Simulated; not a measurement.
# How InAs expands on heating

InAs (space group F4̄3m, No. 216); a = 6.087 Å. Computed with PBEsol phonons from the program in the quasi-harmonic approximation.

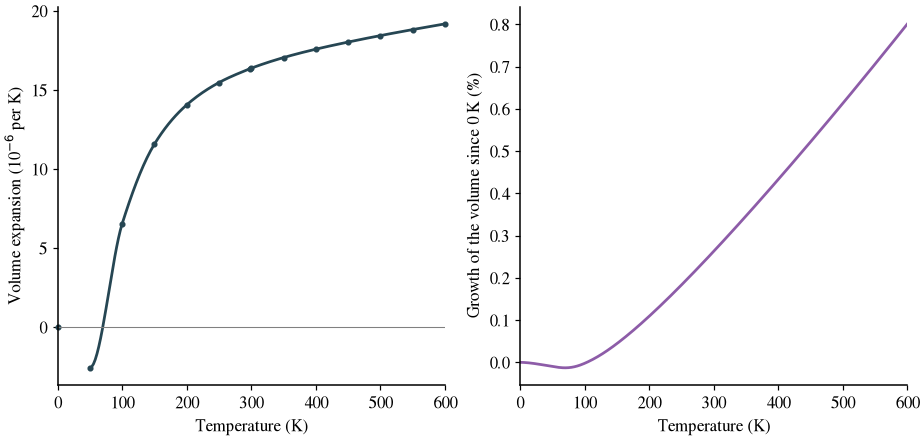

At 300 K the volume grows by 16.4 × 10⁻⁶ per kelvin, which is 5.5 × 10⁻⁶ for a length. Below about 70 K the coefficient is negative: there the crystal contracts as it warms. From 0 to 600 K the volume grows by 0.80 % in all. The quasi-harmonic approximation behind this lets the phonons depend on the volume and on nothing else, which fails near melting.

Measured cost: 22 min on 8 threads of Arm Neoverse V2, shared host (DFPT phonons and thermal expansion, PBEsol, InAs, 2 atoms, k-mesh 12×12×12, cutoff 487.2 eV, q-mesh 4×4×4).
